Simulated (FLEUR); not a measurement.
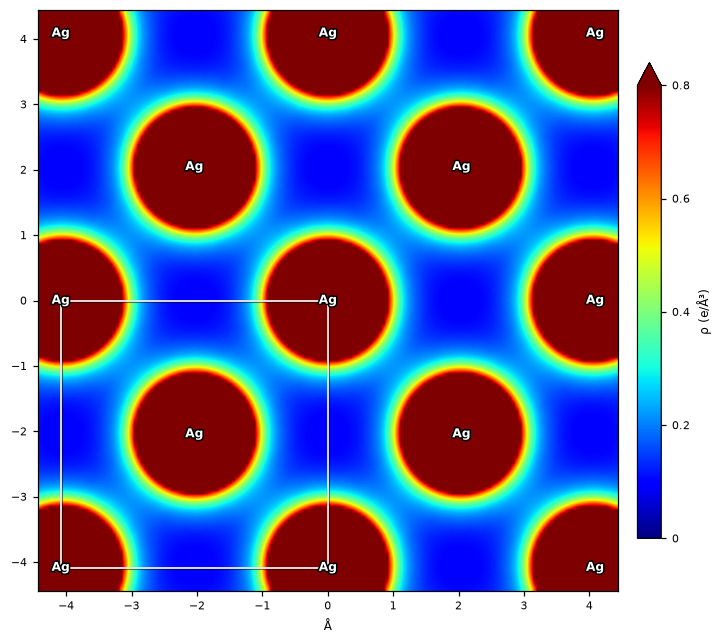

Figure. Ag. Total electron density on the (100) plane of the conventional cell.

Space group Fm-3m.

The calculation used FLEUR Kohn-Sham DFT of a periodic cell, PBE, all-electron in FLEUR.

The calculation treats all electrons.

**Describe what can be read from this map.**

The section cuts through Ag sites. Ag–Ag (2.89 Å): the density is about 0.22 e/Å³ at the midpoint. Between the atoms the lowest density in this plane is 0.09 e/Å³.

Cost: the PBE single point behind this took 2.2 s (wall time) on 2 threads of Intel Xeon 6975P-C (Granite Rapids). Launch command: `inpgen -f crystal.txt -profile fastHighL; fleur`. The host was shared with other jobs, which can slow a run.
